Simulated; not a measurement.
# The substitutional impurity Ta_Hf in HfO2 (P2_1/c) at charge 0

Wanted: the geometry of Ta_Hf at charge 0 in HfO2 (P2_1/c), and the states that it brings. We take a cell of 96 host atoms with 1 Hf taken out and 1 Ta put in.

Method: plane-wave PAW DFT, r2SCAN; relaxation and single points of a defect supercell.

## (1) Starting point

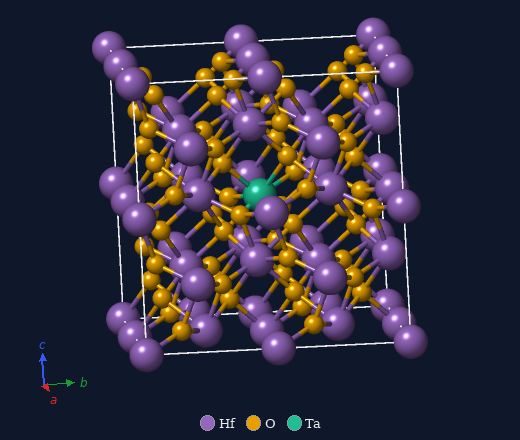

Start, viewed slightly off an axis; hafnium purple, oxygen orange, tantalum teal. Bonds to atoms that aren't drawn are left out. Some periodic images of atoms are drawn too.

The cell holds 96 atoms: 31 Hf, 64 O and 1 Ta. Cell: a = 10.229 Å, b = 10.363 Å, c = 10.593 Å, α = 90.0°, β = 99.5°, γ = 90.0°. It derives from HfO2 (space group P2_1/c). Nearest the centre at fractional (0.638, 0.521, 0.604): Ta88 at 0.00 Å, O93 at 2.04 Å, O22 at 2.05 Å, O68 at 2.14 Å, O84 at 2.14 Å, O91 at 2.16 Å, O53 at 2.24 Å, O90 at 2.25 Å.

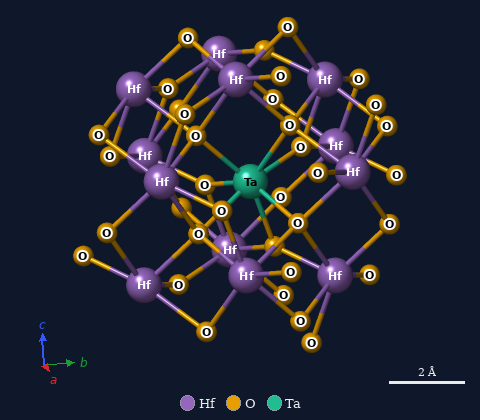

The atoms within 5 Å of the centre.

The host's dielectric constants go in as inputs: principal values (4.69, 5.07, 5.10) for the electrons alone, principal values (14.94, 18.84, 20.97) with the ions, from a response run on this crystal (DFPT, PBEsol) at that run's own cell.

The cell's shortest repeat is 10.2 Å.

The total moment is held at 1 μB.

## (2) Relaxing the atoms, r2SCAN

Each atom starts 0.05 Å or so off its site in a random direction. Forces are taken at one point at (¼, ¼, ¼). The electron count is odd, so at least one spin is unpaired; this run locks the moment at 1 μB.

q0_M1.relax/input.yaml reads:

```yaml
crystal:
  lattice:
    - [5.1147261, 0.0, 0.00439019]
    - [0.0, 5.18131446, 0.0]
    - [-0.87521973, 0.0, 5.22383692]
  atoms:
    - { symbol: Hf, position: [0.27617736, 0.45817268, 0.70826145] }
    - { symbol: Hf, position: [0.72382264, 0.95817268, 0.79173855] }
    - { symbol: Hf, position: [0.72382264, 0.54182732, 0.29173855] }
    - { symbol: Hf, position: [0.27617736, 0.04182732, 0.20826145] }
    - { symbol: O, position: [0.44799702, 0.74237159, 0.97842199] }
    - { symbol: O, position: [0.55200298, 0.24237159, 0.52157801] }
    - { symbol: O, position: [0.55200298, 0.25762841, 0.02157801] }
    - { symbol: O, position: [0.44799702, 0.75762841, 0.47842199] }
    - { symbol: O, position: [0.06994267, 0.3334755, 0.34426316] }
    - { symbol: O, position: [0.93005733, 0.8334755, 0.15573684] }
    - { symbol: O, position: [0.93005733, 0.6665245, 0.65573684] }
    - { symbol: O, position: [0.06994267, 0.1665245, 0.84426316] }
  supercell: [2, 2, 2]
  defects: [{ substitution: { at: 87, symbol: Ta } }]
basis:
  ecutwfc: 500
  xc_grid: 2
hamiltonian:
  xc: r2scan
  pseudopotentials: { kind: paw, paw: { folder: soft_1 } }
kpoints:
  mp_grid: { grid: [1, 1, 1], shift: [0.25, 0.25, 0.25] }
magnetization:
  spin_polarized: true
  initial_magnetization: 1
  spin_locking: { lock_magnetization: hard }
scf:
  occupations: { method: fixed }
  max_iter: 100
output:
  forces: true
  charged_corrections:
    epsilon: [[5.04, 0.0, 0.14], [0.0, 5.07, 0.0], [0.14, 0.0, 4.75]]
    static_epsilon: [[20.65, 0.0, 1.35], [0.0, 18.84, 0.0], [1.35, 0.0, 15.26]]
relax:
  f_tol: 0.02
  max_steps: 80
  random_displacement: { amplitude: 0.05, seed: 5771 }
checkpoint:
  write: "../q0_M1.relax.run"
  compress: false
  write_wavefunctions: true
  write_every: 100000
```

Run with:

```sh
dft run input.yaml --threads 5 --pin off --max-ram 37683MiB --backend cuda --events-out ev --progress --plain --runs-dir out
```

Numbers of over 12 decimals in the logs are rounded to 6 here.

Log:

```text
[... repeated set-up lines and file paths are left out, and long positions are rounded to six places ...]
Warning: This run holds its total moment fixed (magnetization.spin_locking.lock_magnetization: hard) and mixes its density by anderson or broyden (scf.mixing.algorithm, typed or taken by auto). [...]
Engine: dft, x86_64-unknown-linux-gnu
Pseudopotentials: kind: paw
Pseudopotential: Hf, paw, valence charge 26, recommended cutoff 500 eV (meta_gga), soft_1/Hf.paw
Pseudopotential: O, paw, valence charge 6, recommended cutoff 500 eV (meta_gga), soft_1/O.paw
Pseudopotential: Ta, paw, valence charge 13, recommended cutoff 500 eV (meta_gga), soft_1/Ta.paw
Functional definition: r2SCAN
  parameter k0 = 0.174
  parameter k1 = 0.065
  parameter a1 = 4.9479
  exchange = r2scan_x(k0 = k0, k1 = k1, a1 = a1)
  correlation = r2scan_c
device memory: the entry about to start is reckoned to put 11.4 GiB on a device that reports 70.6 GiB free
GPU FFT provider: cuFFT
GPU libraries: cuBLAS 13.8.2, cuFFT 12.4.0, cuSOLVER 12.3.4
Crystal: 96 atoms, lattice volume = 1107.655 Å³
Basis set: ecut = 500 eV, 28081 PW (Γ), exchange–correlation on 150×160×160 points (8 copies of the dense FFT grid, shifted against one another)
Bands: 723, of which v1, the nominal top of the filled ones, is band 602 counted from 1 (601 counted from 0)
Symmetry: 1 space group operations
k-points: 1
Non-local potential: Hf, projectors of the file, l = 0: 3, l = 1: 2, l = 2: 2, l = 3: 3
Non-local potential: O, projectors of the file, l = 0: 2, l = 1: 2, l = 2: 1
Non-local potential: Ta, projectors of the file, l = 0: 3, l = 1: 2, l = 2: 2, l = 3: 1
PAW form: soft (Blöchl's): semilocal exchange-correlation on the pseudo side does not see the compensation charge
PAW frozen core: Hf, regenerated for the run's functional (the file was generated under x = pbe(κ = 0.804, μ = 0.219515), c = pbe(β = 0.066725))
PAW frozen core: O, regenerated for the run's functional (the file was generated under x = pbe(κ = 0.804, μ = 0.219515), c = pbe(β = 0.066725))
PAW frozen core: Ta, regenerated for the run's functional (the file was generated under x = pbe(κ = 0.804, μ = 0.219515), c = pbe(β = 0.066725))
PAW one-centre angular grid: Hf, 974 points (default); XC on 224 Gauss nodes
PAW one-centre angular grid: O, 302 points (default); XC on 160 Gauss nodes
PAW one-centre angular grid: Ta, 590 points (default); XC on 160 Gauss nodes
Initial density: superposition of atomic densities (chi_scale 0.1, normalization cell, long waves kept (reshape's long-wave potential 0.26 eV rms))
Starting moments: Σ|m| = 1 μB on 96 of 96 sites
Initial wavefunctions: pseudopotential atomic-orbital guess
GPU buffer pool allocated for 480000 grid points (all kernels)
GPU transforms: local potential: pruned to the plane-wave sphere, on 75×75×80; band sums: pruned to the plane-wave sphere, on 75×80×80
Functional: x = r2scan, c = r2scan; τ floored in thin density (d = 2e-4 eV/Å³)
SCF iter   1: F=—  HF=-534287.884053 eV  |F-HF|=—  |Δ(HF+E_count)|=         —  Δρ=4.55e-2 (↑4.48e-2 ↓4.55e-2)  dr2=8.69e1  dr2_τ=1.41e0  dr2_m=1.70e-2  M=1.000 μB ∫|m|=1.021 μB  β_m=1.20  ethr=3.10e-3  ⟨swp⟩=4.0  Hψ=3898  notcnv=0  defer=228
preconditioner: auto → Resta (q_TF=auto, 2.766 Å⁻¹)  ε∞=4.5  [insulator: Δε(μ)=0.175 eV  Ē_g=20.092 eV  n_scr=410 (ndim 8)  ℏωp=37.7 eV  f_vac=0.007  ε∞_Penn≈4.5]
spin=Collinear: Resta preconditioning applied to the charge; magnetization (m = ρ↑ − ρ↓) channel mixes plain (no charge-response kernel on spin).
SCF iter   2: F=—  HF=-534277.982359 eV  |F-HF|=—  |Δ(HF+E_count)|=    9.90e0  Δρ=3.11e-2 (↑3.11e-2 ↓3.11e-2)  dr2=4.07e1  dr2_τ=4.54e-1  dr2_m=1.63e-3  M=1.000 μB ∫|m|=1.066 μB  β_m=1.20  ethr=3.10e-3  ⟨swp⟩=2.0  Hψ=2441  notcnv=0  defer=227  κ⁻¹=1.0e0(r=1)
SCF iter   3: F=—  HF=-534275.104833 eV  |F-HF|=—  |Δ(HF+E_count)|=    2.88e0  Δρ=1.61e-2 (↑1.61e-2 ↓1.26e-2)  dr2=8.75e0  dr2_τ=2.17e-1  dr2_m=2.79e-1  M=1.000 μB ∫|m|=1.203 μB  β_m=1.20  ethr=3.10e-3  ⟨swp⟩=4.0  Hψ=3990  notcnv=0  defer=238  κ⁻¹=9.7e-2(r=2)
SCF iter   4: F=—  HF=-534274.949708 eV  |F-HF|=—  |Δ(HF+E_count)|=   1.55e-1  Δρ=9.92e-3 (↑9.92e-3 ↓9.89e-3)  dr2=4.78e0  dr2_τ=4.80e-2  dr2_m=3.45e-3  M=1.000 μB ∫|m|=1.122 μB  β_m=1.20  ethr=7.27e-4  ⟨swp⟩=3.5  Hψ=3233  notcnv=0  defer=239  κ⁻¹=2.7e-2(r=3)
SCF iter   5: F=—  HF=-534274.623186 eV  |F-HF|=—  |Δ(HF+E_count)|=   3.27e-1  Δρ=3.90e-3 (↑3.75e-3 ↓3.90e-3)  dr2=6.26e-1  dr2_τ=9.26e-3  dr2_m=9.66e-3  M=1.000 μB ∫|m|=1.116 μB  β_m=1.20  ethr=3.97e-4  ⟨swp⟩=3.0  Hψ=3427  notcnv=0  defer=237  κ⁻¹=8.1e-3(r=4)
SCF iter   6: F=—  HF=-534274.749852 eV  |F-HF|=—  |Δ(HF+E_count)|=   1.27e-1  Δρ=2.62e-3 (↑2.62e-3 ↓2.58e-3)  dr2=2.06e-1  dr2_τ=3.81e-3  dr2_m=6.27e-4  M=1.000 μB ∫|m|=1.096 μB  β_m=1.20  ethr=5.21e-5  ⟨swp⟩=3.5  Hψ=2622  notcnv=0  defer=239  κ⁻¹=1.1e-3(r=5)
SCF iter   7: F=—  HF=-534274.788203 eV  |F-HF|=—  |Δ(HF+E_count)|=   3.84e-2  Δρ=1.48e-3 (↑1.48e-3 ↓1.47e-3)  dr2=7.81e-2  dr2_τ=1.11e-3  dr2_m=3.46e-4  M=1.000 μB ∫|m|=1.095 μB  β_m=1.20  ethr=1.71e-5  ⟨swp⟩=2.5  Hψ=2356  notcnv=0  defer=239  κ⁻¹=5.8e-4(r=6)
SCF iter   8: F=—  HF=-534274.775643 eV  |F-HF|=—  |Δ(HF+E_count)|=   1.26e-2  Δρ=5.87e-4 (↑5.87e-4 ↓5.02e-4)  dr2=9.01e-3  dr2_τ=1.63e-4  dr2_m=1.69e-4  M=1.000 μB ∫|m|=1.096 μB  β_m=1.20  ethr=6.50e-6  ⟨swp⟩=3.5  Hψ=2424  notcnv=0  defer=239  κ⁻¹=6.1e-5(r=7)
SCF iter   9: F=—  HF=-534274.781557 eV  |F-HF|=—  |Δ(HF+E_count)|=   5.91e-3  Δρ=4.05e-4 (↑4.05e-4 ↓3.84e-4)  dr2=4.47e-3  dr2_τ=6.33e-5  dr2_m=8.45e-6  M=1.000 μB ∫|m|=1.093 μB  β_m=1.20  ethr=7.49e-7  ⟨swp⟩=2.0  Hψ=2652  notcnv=0  defer=239  κ⁻¹=1.8e-5(r=8)
SCF iter  10: F=—  HF=-534274.785196 eV  |F-HF|=—  |Δ(HF+E_count)|=   3.64e-3  Δρ=1.67e-4 (↑1.63e-4 ↓1.67e-4)  dr2=8.82e-4  dr2_τ=1.89e-5  dr2_m=4.94e-5  M=1.000 μB ∫|m|=1.091 μB  β_m=1.20  ethr=3.72e-7  ⟨swp⟩=3.0  Hψ=2421  notcnv=0  defer=239  κ⁻¹=6.6e-6(r=8)
SCF iter  11: F=—  HF=-534274.785513 eV  |F-HF|=—  |Δ(HF+E_count)|=   3.17e-4  Δρ=1.65e-4 (↑1.65e-4 ↓8.62e-5)  dr2=3.17e-4  dr2_τ=9.34e-6  dr2_m=3.47e-5  M=1.000 μB ∫|m|=1.091 μB  β_m=1.20  ethr=7.33e-8  ⟨swp⟩=2.5  Hψ=2417  notcnv=0  defer=239  κ⁻¹=2.3e-5(r=8)
SCF iter  12: F=—  HF=-534274.785579 eV  |F-HF|=—  |Δ(HF+E_count)|=   6.62e-5  Δρ=1.48e-4 (↑1.48e-4 ↓8.28e-5)  dr2=2.69e-4  dr2_τ=6.42e-6  dr2_m=2.01e-5  M=1.000 μB ∫|m|=1.091 μB  β_m=1.20  ethr=2.64e-8  ⟨swp⟩=2.5  Hψ=2413  notcnv=0  defer=239  κ⁻¹=2.4e-6(r=8)
[...]
relax step   3: F+E_penalty+E_count = -534276.87666394 eV  Δ(F+E_penalty+E_count) = -7.337e-1 eV  max|allowed force component| = 5.054e-1 eV/Å  Δτ_max = 0.0553 Å  (8 SCF iters, dr2 threshold 6.38e-5 eV, accepted)
relax step   4: F+E_penalty+E_count = -534276.98354129 eV  Δ(F+E_penalty+E_count) = -1.069e-1 eV  max|allowed force component| = 3.239e-1 eV/Å  Δτ_max = 0.0166 Å  (7 SCF iters, dr2 threshold 5.41e-5 eV, accepted)
relax step   5: F+E_penalty+E_count = -534277.04872257 eV  Δ(F+E_penalty+E_count) = -6.518e-2 eV  max|allowed force component| = 1.326e-1 eV/Å  Δτ_max = 0.0338 Å  (10 SCF iters, dr2 threshold 2.62e-5 eV, accepted)
relax step   6: F+E_penalty+E_count = -534277.05121421 eV  Δ(F+E_penalty+E_count) = -2.492e-3 eV  max|allowed force component| = 6.163e-2 eV/Å  Δτ_max = 0.0101 Å  (8 SCF iters, dr2 threshold 2.95e-6 eV, accepted)
relax step   7: F+E_penalty+E_count = -534277.05153663 eV  Δ(F+E_penalty+E_count) = -3.224e-4 eV  max|allowed force component| = 1.686e-2 eV/Å  Δτ_max = 0.0063 Å  (7 SCF iters, dr2 threshold 6.37e-7 eV, accepted)
iter 1 solved again at ethr=3.20e-11 eV; its pass at ethr=3.10e-3 eV (dr2=3.85e-7 eV) is discarded
SCF iter   1: F=—  HF=-534277.051537 eV  |F-HF|=—  |Δ(HF+E_count)|=         —  Δρ=4.11e-6 (↑4.11e-6 ↓3.60e-6)  dr2=3.85e-7  dr2_τ=3.17e-9  dr2_m=1.31e-9  M=1.000 μB ∫|m|=1.088 μB  β_m=1.20  ethr=3.20e-11  ⟨swp⟩=1.0  Hψ=3774  notcnv=0  defer=235
SCF iter   2: F=—  HF=-534277.051537 eV  |F-HF|=—  |Δ(HF+E_count)|=   2.64e-8  Δρ=3.06e-6 (↑3.06e-6 ↓2.97e-6)  dr2=2.44e-7  dr2_τ=1.94e-9  dr2_m=6.55e-11  M=1.000 μB ∫|m|=1.088 μB  β_m=1.20  ethr=3.20e-11  ⟨swp⟩=2.0  Hψ=1848  notcnv=0  defer=235  κ⁻¹=1.0e0(r=1)
SCF iter   3: F=—  HF=-534277.051537 eV  |F-HF|=—  |Δ(HF+E_count)|=   5.20e-8  Δρ=1.22e-6 (↑1.22e-6 ↓6.02e-7)  dr2=1.60e-8  dr2_τ=1.75e-9  dr2_m=3.41e-9  M=1.000 μB ∫|m|=1.088 μB  β_m=1.20  ethr=8.31e-12  ⟨swp⟩=2.5  Hψ=4419  notcnv=0  κ⁻¹=7.4e-3(r=2)
SCF iter   4: F=—  HF=-534277.051537 eV  |F-HF|=—  |Δ(HF+E_count)|=   1.28e-8  Δρ=1.07e-6 (↑1.07e-6 ↓5.13e-7)  dr2=1.48e-8  dr2_τ=3.86e-10  dr2_m=1.48e-9  M=1.000 μB ∫|m|=1.088 μB  β_m=1.20  ethr=1.33e-12  ⟨swp⟩=3.5  Hψ=3295  notcnv=0  κ⁻¹=7.4e-3(r=3)
SCF iter   5: F=-534277.051537 eV  HF=-534277.051537 eV  |F-HF|=1.40e-9  |Δ(HF+E_count)|=   1.86e-9  Δρ=7.48e-7 (↑7.48e-7 ↓4.81e-7)  dr2=1.16e-8  dr2_τ=1.51e-10  dr2_m=3.51e-10  M=1.000 μB ∫|m|=1.088 μB  ethr=1.23e-12  ⟨swp⟩=3.5  Hψ=3698  notcnv=0
SCF 8 converged in 5 iterations: F = -534277.051537 eV  dr2 = 1.16e-8
relax step   8: F+E_penalty+E_count = -534277.05153665 eV  Δ(F+E_penalty+E_count) = -1.874e-8 eV  max|allowed force component| = 1.687e-2 eV/Å  Δτ_max = 0.0000 Å  (5 SCF iters, accepted)
NSCF: frozen V_eff on 1 k-points
the band table was solved once a step of the walk had ended and its energy, with any forces and stress, was formed, with the checks that follow a solve (6127 applications of the Hamiltonian). They found nothing against the state; [...]
iter 1 solved again at ethr=1.00e-12 eV; its pass at ethr=3.10e-3 eV (dr2=1.18e-8 eV) is discarded
SCF iter   1: F=—  HF=-534277.051537 eV  |F-HF|=—  |Δ(HF+E_count)|=         —  Δρ=7.49e-7 (↑7.49e-7 ↓4.81e-7)  dr2=1.16e-8  dr2_τ=1.51e-10  dr2_m=3.53e-10  M=1.000 μB ∫|m|=1.088 μB  β_m=1.20  ethr=1.00e-12  ⟨swp⟩=2.0  Hψ=5217  notcnv=0
SCF iter   2: F=-534277.051537 eV  HF=-534277.051537 eV  |F-HF|=1.16e-10  |Δ(HF+E_count)|=   1.86e-9  Δρ=6.61e-7 (↑6.61e-7 ↓4.68e-7)  dr2=9.66e-9  dr2_τ=8.59e-11  dr2_m=1.45e-10  M=1.000 μB ∫|m|=1.088 μB  ethr=1.00e-12  ⟨swp⟩=3.0  Hψ=3229  notcnv=0
SCF 9 converged in 2 iterations: F = -534277.051537 eV  dr2 = 9.66e-9
NSCF: frozen V_eff on 1 k-points
the band table was solved once a step of the walk had ended and its energy, with any forces and stress, was formed, with the checks that follow a solve (4506 applications of the Hamiltonian). They found nothing against the state; [...]
SCF converged after 2 iterations
Stability not checked: this state was not tested for a lower state beside it, because the mixer in use, unlike msr1, does not test its closes by its own steps (another_mixer; see scf.mixing.algorithm and scf.lower_state_search)
Magnetization: 1.0000 μB (602.0000 up, 601.0000 down)
Absolute magnetization: 1.0970 μB (∫|ρ↑−ρ↓|, with the PAW one-centre terms)
Spin contamination: 0.0029 ħ² per cell (⟨S²⟩ above its minimum at these occupations)
Per-site moments (μB) at R_I (Å): [(0.000428535, 0.842137), (0.000819914, 0.839590), (4.952718991105842e-5, 0.841016), [... 93 left out ...]
Free energy (F): -534277.051537 eV
Harris-Foulkes:  -534277.051537 eV  (|F-HF|=1.16e-10)
Internal energy: -534277.051537 eV  (E = F + TS)
E sigma→0 (E₀):  -534277.051537 eV
Fermi energy:    16.362999 (↑ 16.362999, ↓ 12.434954) eV
--- Per-component energies (eV) ---
  E_band       = -2388.250841
  E_kinetic    = 23844.747740
  E_local      = -231903.510359  (includes V_loc(G=0)·N_el)
  E_nonlocal   = 5201.680127
  E_hartree    = 110119.049576
  E_xc         = -12683.760819
  E_vxc        = -15523.308698  (∫ρ·V_xc dr)
  E_paw        = -258312.651636  (= ΣΔE_a)
  E_vpaw       = -5105.107402  (= ΣTr[D̂ρ^β])
  E_aug_tail   = 0.020133  (compensation charges beyond the density's cutoff)
  E_vtau       = 859.129354  (kinetic-family band-sum trace: ∫τ·v_τ [+ j·A + Jᵃ·Aᵃ] dr)
  E_ewald      = -170549.793707
  E_core_change = 7.167408  (= ΣΔE_core)
  E_smearing   = -0.000000  (= −TS)
  E_closure    = 0.000000  (closes the sum)
  Σ components = -534277.051537   (vs F -534277.051537, Δ=0.00e0)
--- Forces (eV/Å), atoms counted from 1 ---
  atom   1  Hf     0.00036301     0.00130033    -0.00085926
  atom   2  Hf    -0.00480635    -0.00467470    -0.00740161
  [... 19 atoms left out ...]
  atom  22  O     -0.01686347    -0.00435119     0.00545902
  [... 30 atoms left out ...]
  atom  53  O      0.00174996     0.00405201     0.00023787
  [... 14 atoms left out ...]
  atom  68  O     -0.00157837    -0.01186044     0.01194459
  [... 15 atoms left out ...]
  atom  84  O      0.00421826     0.00118023    -0.00223194
  atom  85  Hf     0.00202693    -0.00316623    -0.00091477
  [... 2 atoms left out ...]
  atom  88  Ta    -0.01393388     0.00407033    -0.00143558
  [... 1 atom left out ...]
  atom  90  O     -0.00090635     0.00445360     0.00532235
  atom  91  O      0.01050533     0.00660403    -0.01091936
  [... 1 atom left out ...]
  atom  93  O      0.00540496    -0.01030718     0.00292818
  [... 3 atoms left out ...]
  max |Σ_I F_I| component: 2.40e-3 eV/Å
--- Band table (eV) ---
  k-point 0 ↑: bands = ["-55.8885", "-49.4774", "-49.4495", "-49.4444", [... 715 left out ...] "21.7420", "21.7499", "21.7742", "21.7881"]
  k-point 0 ↓: bands = ["-55.5452", "-49.4764", "-49.4458", "-49.4428", [... 715 left out ...] "21.7537", "21.7578", "21.7808", "21.7955"]
--- Relaxed structure (8 steps of the walk, 8 accepted, 0 SCFs on fresh bases) ---
  F+E_penalty+E_count = -534277.05153665 eV   max|allowed force component| = 1.687e-2 eV/Å
  atoms:
    - { symbol: Hf, position: [0.138637, 0.228692, 0.353809] }
    - { symbol: Hf, position: [0.363112, 0.478076, 0.396495] }
    [... 19 atoms left out ...]
    - { symbol: O, position: [0.470408, 0.413878, 0.577568] }
    [... 30 atoms left out ...]
    - { symbol: O, position: [0.721860, 0.372405, 0.488563] }
    [... 14 atoms left out ...]
    - { symbol: O, position: [0.717352, 0.379195, 0.738716] }
    [... 15 atoms left out ...]
    - { symbol: O, position: [0.539910, 0.580337, 0.425460] }
    - { symbol: Hf, position: [0.638173, 0.728412, 0.854491] }
    [... 2 atoms left out ...]
    - { symbol: Ta, position: [0.639558, 0.522058, 0.602299] }
    [... 1 atom left out ...]
    - { symbol: O, position: [0.774198, 0.620321, 0.758757] }
    - { symbol: O, position: [0.776803, 0.627736, 0.509630] }
    [... 1 atom left out ...]
    - { symbol: O, position: [0.536910, 0.663157, 0.672281] }
    [... 3 atoms left out ...]
```

Wall time 34 s (1 × NVIDIA H100 80GB HBM3 with 5 threads of AMD EPYC 7R13 (Zen 3), shared host); peak memory 4.3 GiB.

Relaxation path:

```csv
step,energy less that of the first step (eV),largest force component (eV/Å)
1,0.0000,2.1966
2,-1.3572,1.0107
3,-2.0910,0.5054
4,-2.1979,0.3239
5,-2.2630,0.1326
6,-2.2655,0.0616
7,-2.2658,0.0169
8,-2.2658,0.0169
```

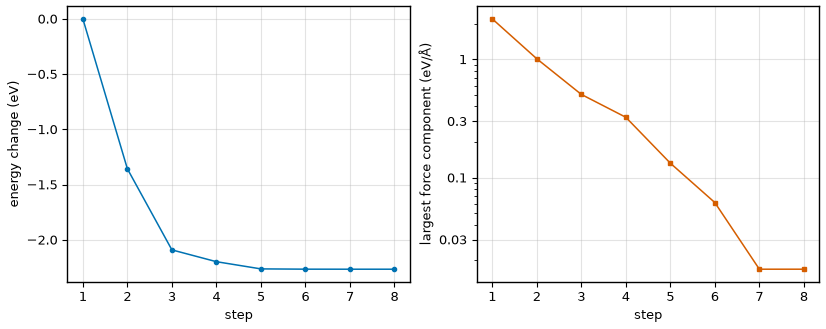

Energy and largest force along the relaxation.

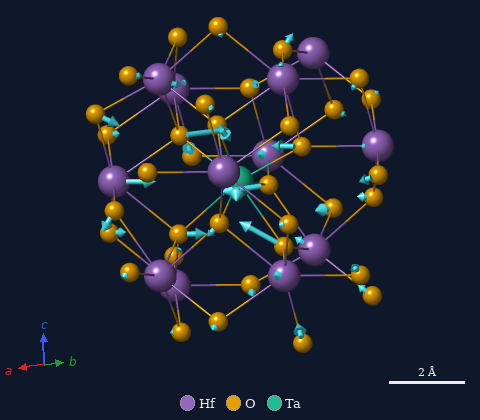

Displacements in the relaxation from the typed sites near the centre, exaggerated, the mean shift taken out; the longest in the cell stands for 0.07 Å.

The atoms that moved most (Å, from the sites as typed, ahead of the random displacement, the mean shift of all atoms taken out):

```csv
atom,dx,dy,dz,length
O68,-0.069,0.009,-0.002,0.069
O84,0.043,-0.025,0.038,0.063
O22,0.054,-0.025,0.000,0.059
Hf63,-0.025,0.036,-0.005,0.045
O93,0.018,-0.032,0.005,0.037
O69,-0.014,-0.025,0.014,0.032
Ta88,0.017,0.017,-0.016,0.029
O53,-0.022,0.018,-0.004,0.029
```

The largest force component ends at 0.0169 eV/Å, within the tolerance of 0.02 eV/Å. The energy fell by 2.27 eV, counted from the randomly displaced start.

Neighbours of Ta88 at the end:

```csv
atom,distance (Å)
O93,2.011
O22,2.042
O84,2.070
O68,2.130
O91,2.142
O53,2.213
O90,2.220
Hf2,3.306
```

[end of part 1 of 2]

[Logs are printed without paths, hosts, clocks, repeated set-up lines and the standing remarks that a program may print on its own settings, such as how far it seeks lower states.]

[Hosts, paths, dates, database ids (printed as entryN), source tags and the programs' standing remarks are cut or masked in the printed files.]

[A defect's name tells the site on which it was built; relaxed atoms can leave that site.]

[For some hosts the program warned that the k-mesh of the response run may be too coarse for force constants and the static dielectric constant; such warnings are not shown here.]
